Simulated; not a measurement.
# The cluster C2Zr2: trial inputs and their diagnosis

Aim: try 3 inputs for the cluster C2Zr2 as typed, read how each ends, and find what has to change.

Computed with an electronic-structure code, Gaussian basis. Level: the settings change from run to run.

## 1. The molecule

The geometry comes from an earlier relaxation with PBE0-D4 in a triple-zeta def2 set; it is a stationary point. Zr takes a core potential in def2 sets; no spin-orbit term is included.

4 atoms, charge 0, spin multiplicity 1.

Atoms are counted from 1 here; the program's logs count them from 0.

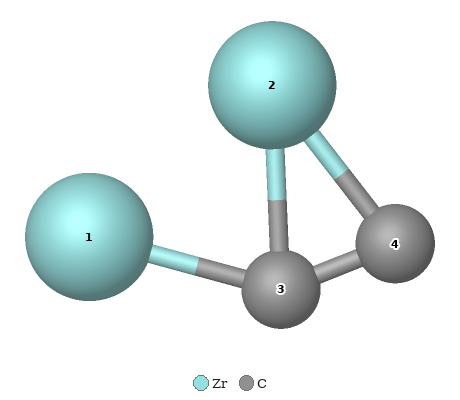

The structure; zirconium light teal, carbon grey; atoms are numbered from 1 in the order of the file.

Coordinates:

```xyz
4
C2Zr2
Zr   -0.3463    1.7542    0.2781
Zr   -0.7580   -0.3072   -1.0918
C     0.5275   -0.1145    0.6277
C     0.5769   -1.3325    0.1860
```

## 2. Input 1

in.yaml

```yaml
crystal:
  periodic: [false, false, false]
  atoms:
    - {symbol: Zr, position_ang: [-0.346341, 1.754241, 0.278131]}
    - {symbol: Zr, position_ang: [-0.758048, -0.307241, -1.091833]}
    - {symbol: C, position_ang: [0.527483, -0.114462, 0.627693]}
    - {symbol: C, position_ang: [0.576896, -1.332539, 0.186008]}
basis:
  gaussian: {orbitals: def2-mTZVPP, fitting: {mean_field: cc-pVTZ-jkfit}}
hamiltonian: {xc: {name: r2SCAN50}, dispersion: d3bj}
scf: {omitted_lower_state_checks: [starts]}
output: {forces: true}
```

Launch:

```sh
$ dft run in.yaml --threads 4 --pin off --events-out ev --progress --plain --max-ram 3916MiB
```

Log:

```text
Warning: the engine holds no damping parameters fitted to this dispersion correction and functional, so the run takes those fitted to r2scan50 beside the three-body term, which d3bj leaves out (hamiltonian.dispersion, under Limitations)
Functional definition: r2SCAN50
  name "r2SCAN50"
  cite "Bursch, Neugebauer, Ehlert & Grimme, J. Chem. Phys. 156, 134105 (2022) doi:10.1063/5.0086040"
  cite "Furness, Kaplan, Ning, Perdew & Sun, J. Phys. Chem. Lett. 11, 8208 (2020) doi:10.1021/acs.jpclett.0c02405"
  cite "Furness, Kaplan, Ning, Perdew & Sun, J. Phys. Chem. Lett. 11, 9248 (2020) doi:10.1021/acs.jpclett.0c03077"
  parent r2scan
  parameter a = 0.5
  parameter k0 = 0.174
  parameter k1 = 0.065
  parameter a1 = 4.9479
  exchange = (1 - a)*r2scan_x(k0 = k0, k1 = k1, a1 = a1) + a*exact_x
  correlation = r2scan_c
these checks for a lower state are left out or cut short: starts
Error: <dir> the basis set cc-pVTZ-JKFIT has no functions for Zr
```

Wall time 0.3 s (4 threads of Arm Neoverse V1, shared host).

Diagnosis: Refused before any calculation. The fitting set named has no entry for an element of this molecule. Cure: leave the fitting key out, or name a set that covers all elements and suits the basis.

## 3. Input 2

in.yaml

```yaml
crystal:
  periodic: [false, false, false]
  atoms:
    - {symbol: Zr, position_ang: [-0.432020, 1.813681, 0.287635]}
    - {symbol: Zr, position_ang: [-0.853201, -0.377323, -1.148004]}
    - {symbol: C, position_ang: [0.521615, -0.080953, 0.682778]}
    - {symbol: C, position_ang: [0.526926, -1.391498, 0.001585]}
basis:
  gaussian: {orbitals: def2-mTZVPP}
hamiltonian: {xc: {name: HF}}
correlation: {method: mp2, frozen_orbitals: {Zr: 0}}
scf: {lower_state_search: full}
```

Launched as before.

Log:

```text
Functional definition: HF
  name "HF"
  cite "Fock, Z. Phys. 61, 126 (1930) doi:10.1007/BF01340294"
  parent pbe
  exchange = exact_x
  correlation = 0
Error: "frozen_orbitals" has no count for C
```

It took 0.05 s on 4 threads of Arm Neoverse V1, shared host.

**Diagnosis.** Refused before any calculation. Frozen orbitals are typed for one element alone, and the program wants a count for each. Its coordinates are also moved off the relaxed structure. To mend it, leave frozen_orbitals out, or give every element a count that its core really has.

## 4. Input 3

in.yaml

```yaml
crystal:
  periodic: [false, false, false]
  atoms:
    - {symbol: Zr, position_ang: [-0.346341, 1.754241, 0.278131]}
    - {symbol: Zr, position_ang: [-0.758048, -0.307241, -1.091833]}
    - {symbol: C, position_ang: [0.527483, -0.114462, 0.627693]}
    - {symbol: C, position_ang: [0.576896, -1.332539, 0.186008]}
basis:
  gaussian: {orbitals: def2-SVPD, final_grid: {core_spheres: 5, valence_spheres: 4, degree: 11}}
hamiltonian: {xc: {name: wB97M-V}}
smearing: {width: 0.1}
output: {forces: true}
```

Same command.

Log:

```text
Error: YAML parse error: error: line 11 column 1: unknown field `smearing`, expected one of crystal, accuracy, basis, kpoints, hamiltonian, magnetization, projection, total_charge, correlation, batch, efield, external_charges, scf, relax, neb, saddle, md, ramp, phonons, dielectric, real_time, elastic, magnetic_configurations, gw, evaluate, workflow, output, checkpoint, execution
  --> <input>:11:1
   |
 9 |   gaussian: {orbitals: def2-SVPD, final_grid: {core_spheres: 5, v…
10 | hamiltonian: {xc: {name: wB97M-V}}
11 | smearing: {width: 0.1}
   | ^ unknown field `smearing`, expected one of crystal, accuracy, basis, kpoints, hamiltonian, magnetization, projection, total_charge, correlation, batch, efield, external_charges, scf, relax, neb, saddle, md, ramp, phonons, dielectric, real_time, elastic, magnetic_configurations, gw, evaluate, workflow, output, checkpoint, execution
12 | output: {forces: true}
   |
```

It took 0.05 s on 4 threads of Arm Neoverse V1, shared host.

Diagnosis: Refused before any calculation. The input holds a key that doesn't belong there. Cure: remove the key, or spell it as the input reference has it.

## 5. Summary

```csv
input,level,ended,cause,time
1,r2SCAN50/def2-mTZVPP,refused,the fitting set named has no entry for an element of this molecule,0.3 s
2,MP2/def2-mTZVPP,refused,"frozen orbitals are typed for one element alone, and the program wants a count for each",0.05 s
3,wB97M-V/def2-SVPD,refused,the input holds a key that doesn't belong there,0.05 s
```

In words: 3 refused. A refusal costs next to no computing time.
